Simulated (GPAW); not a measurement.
# Cost against accuracy in the optics of CrPbO3, part 2 of 2

Settings are changed, step by step, from a base run on CrPbO3.

GPAW 26.7.0; DFT, LDA, plane-wave PAW (GPAW data sets), scalar-relativistic, RPA, optical limit.

So far. Step 6 (Local-field cutoff, 100 eV): The centre of weight of the strongest loss peak goes from 10.9 to 10.8 eV, at about the same cost with the bands' step included (this step alone took 17 s, against 14 s). Step 7 (Tetrahedron sum): The centre of weight of the strongest loss peak stays at 10.9 eV, at about the same cost with the bands' step included (this step alone took 21 s, against 14 s).

**8. Coarser mesh, 6×6×6**

The spectrum is a sum over the zone, so the mesh is the first thing to converge.

This step: DFT, LDA, plane-wave PAW (GPAW data sets), scalar-relativistic, bands at fixed density (GPAW 26.7.0).

Input file nscf.py:

```python
from ase.dft.bandgap import bandgap
from gpaw import GPAW, FermiDirac

calc = GPAW('gs.gpw').fixed_density(kpts={'size': (6, 6, 6), 'gamma': True}, nbands=47, convergence={'bands': 41},
                                    occupations=FermiDirac(0.05), txt='nscf.txt')
print('gap (eV)', bandgap(calc, output=None)[0])
print('direct gap (eV)', bandgap(calc, direct=True, output=None)[0])
print('top band over the Fermi level (eV)', min(calc.get_eigenvalues(kpt=k)[40] for k in range(len(calc.get_ibz_k_points()))) - calc.get_fermi_level())
calc.write('full.gpw', mode='all')
```

The run is started by

```
$ OMP_NUM_THREADS=1 python nscf.py
```

Numbers of over 12 decimals in the logs are rounded to 6 here.

Log:

```text
Diagonalizing LCAO Hamiltonian
Converting LCAO to pw mode
convergence criteria:
- Maximum integral of absolute [eigenst]ate change: 4e-08 eV^2 / valence electron
maximum number of iterations: 150

SCF iterations
|iter     |      energy | eigst |  dens |  magmom |
|iter:   1||             | +2.90 |       |  +1.9968|
|iter:   2||             | +1.85 |       |  +1.9968|
|iter:   3||             | +1.63 |       |  +1.9968|
[...]
|iter:  12||             | -6.64 |       |  +1.9968|
|iter:  13||             | -7.25 |       |  +1.9968|
|iter:  14||             | -7.73c|       |  +1.9968|
SCF steps: 14
  __  _  _
 | _ |_)|_||  |
 |__||  | ||/\| - 26.7.0

Versions:
  Python: 3.12.14
  ASE:    3.29.0
  Numpy:  2.5.5
  Scipy:  1.18.1
  Libxc:  7.0.0

Input parameters:
  mode=PW(ecut=400.0),
  convergence={'bands': 41},
  gpts=array([20, 20, 20]),
  kpts=MonkhorstPack(size=(6, 6, 6), gamma=True),
  maxiter=150,
  nbands=47,
  occupations=Occupations(name='fermi-dirac', width=0.05, fixmagmom=False),
  parallel={},
  xc=XC(name='LDA')

--- standard output ---
gap (eV) 0.0
direct gap (eV) 0.0
top band over the Fermi level (eV) 18.796124
```

Run time: 36 s. Hardware: 1 thread of Arm Neoverse V2, shared host; peak memory 0.2 GiB.

**9. Dielectric function on the coarser mesh, 6×6×6**

This step: DFT, LDA, plane-wave PAW (GPAW data sets), scalar-relativistic, RPA, optical limit (GPAW 26.7.0).

Input file df.py:

```python
from gpaw.response.df import DielectricFunction

df = DielectricFunction('full.gpw', frequencies={'type': 'nonlinear', 'domega0': 0.03, 'omega2': 8},
                        ecut=80,
                        eta=0.1,
                        nbands=41,
                        rate=0.2,
                        txt='df.txt')
for direction in ['x']:
    df.get_dielectric_function(xc='RPA', direction=direction, filename=f'df_{direction}.csv')
```

The run is started by

```
$ OMP_NUM_THREADS=1 python df.py
```

Log:

```text
Using integrator: PointIntegrator
NonLinearFrequencyDescriptor(from 0.000 to 39.955 eV, 435 points)
Nonperiodic BCs:  [False False False]
Using integrator: PointIntegrator
NonLinearFrequencyDescriptor(from 0.000 to 39.955 eV, 435 points)
Nonperiodic BCs:  [False False False]
Using integrator: PointIntegrator

Calculating chi0 body with:
    Ground state adapter containing:
    Number of spins: 2
    Number of kpoints: 216
    Number of irreducible kpoints: 20
    Number of completely occupied states: 18
    Number of partially occupied states: 23

[...]
Integral kind: spectral function wings

Calculating drude chi0 with:
    Number of frequency points:435
    Plasma frequency decay rate: 0.2 eV

    Ground state adapter containing:
    Number of spins: 2
    Number of kpoints: 216
    Number of irreducible kpoints: 20
    Number of completely occupied states: 18
    Number of partially occupied states: 23

Symmetries of q_c:
    Direct symmetries (Uq -> q): 48
    Indirect symmetries (TUq -> q): 0
In total 48 allowed symmetries.

20 groups of equivalent kpoints. 90.740741% reduction.

Integral kind: intraband
Plasma frequency:
[[2.2-0.j 0. +0.j 0. +0.j]
 [0. +0.j 2.2-0.j 0. +0.j]
 [0. +0.j 0. +0.j 2.2-0.j]]
```

Wall time 9.4 s (1 thread); peak memory 0.45 GiB.

Read-outs, printed or worked out from the files:

| Property | Result |
| --- | --- |
| centre of weight of the strongest loss peak in the window | 10.88 eV |

The sum runs over mesh points 0.27 Å⁻¹ apart with no interpolation, so peaks are partly noise of the mesh, and the Drude plasma energy, a sum over the Fermi surface, isn't converged.

The Im ε has structure finer than the step of the table below, so its rows give means over 1 eV, whole bins alone (the curve runs from 0.619 to 15.0 eV). Peaks (eV: height): base run 2.8: 9.30, 3.3: 9.82, 5.3: 8.33, 6.0: 7.40, 7.6: 7.01, 8.5: 6.19, 9.0: 5.43; dielectric function on the coarser mesh, 6×6×6 1.4: 6.53, 2.0: 7.07, 3.2: 11.2, 4.1: 9.32, 4.9: 9.27, 6.5: 8.48, 8.9: 6.59.

The runs together. Im ε against photon energy; means over each step:

```csv
photon energy (eV),base run,"dielectric function on the coarser mesh, 6×6×6"
2,4.49,5.17
3,8.32,8.30
4,6.83,6.63
5,7.01,7.25
6,6.85,6.46
7,5.98,6.25
8,5.81,5.74
9,4.16,4.10
10,1.86,1.86
11,1.41,1.42
12,1.63,1.73
13,2.29,2.18
14,3.40,3.47
```

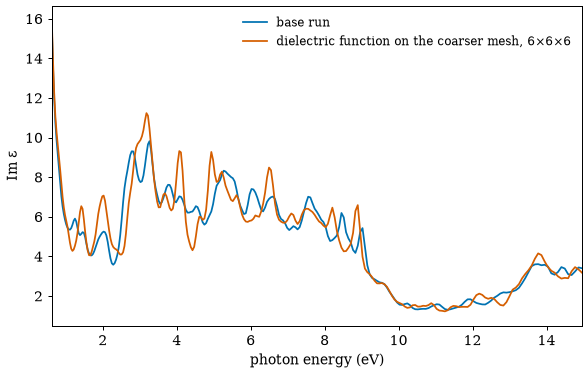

Im ε against photon energy.

The centre of weight of the strongest loss peak stays at 10.9 eV, in 59 % of the base run's time with the bands' step included (this step alone took 9.4 s, against 14 s).

**10. Outcome**

- centre of weight of the strongest loss peak in the window, first axis: 10.9 eV

What this shows: The centre of weight of the loss peak changes by under 1 % in “local-field cutoff, 100 eV”, “tetrahedron sum” and “dielectric function on the coarser mesh, 6×6×6”. The carriers' damping of 0.2 eV is typed, not computed; it shapes the response at the lowest energies. Spin-orbit coupling is left out although heavy atoms are present. The magnetic state comes from one start and need not be the lowest. In this version of GPAW the matrix elements of the optical limit are incomplete, which can lower ε − 1 by up to a tenth where first-row anions or d states rule, and shift it by more in d metals. GPAW's carrier term has the form −ωp²/(ω + i·rate)², which damps like twice the rate and fails at low energy, so the curves leave the lowest energies out. In the base run the sum runs over mesh points 0.20 Å⁻¹ apart with no interpolation, so peaks are partly noise of the mesh, and the Drude plasma energy, a sum over the Fermi surface, isn't converged.

[Machine, clock and banner lines and Python warnings are left out of the logs.]

[Logs are printed without paths, hosts, clocks, repeated set-up lines and the standing remarks that a program may print on its own settings, such as how far it seeks lower states.]

[Hosts, paths, dates, database ids (printed as entryN), source tags and the programs' standing remarks are cut or masked in the printed files.]
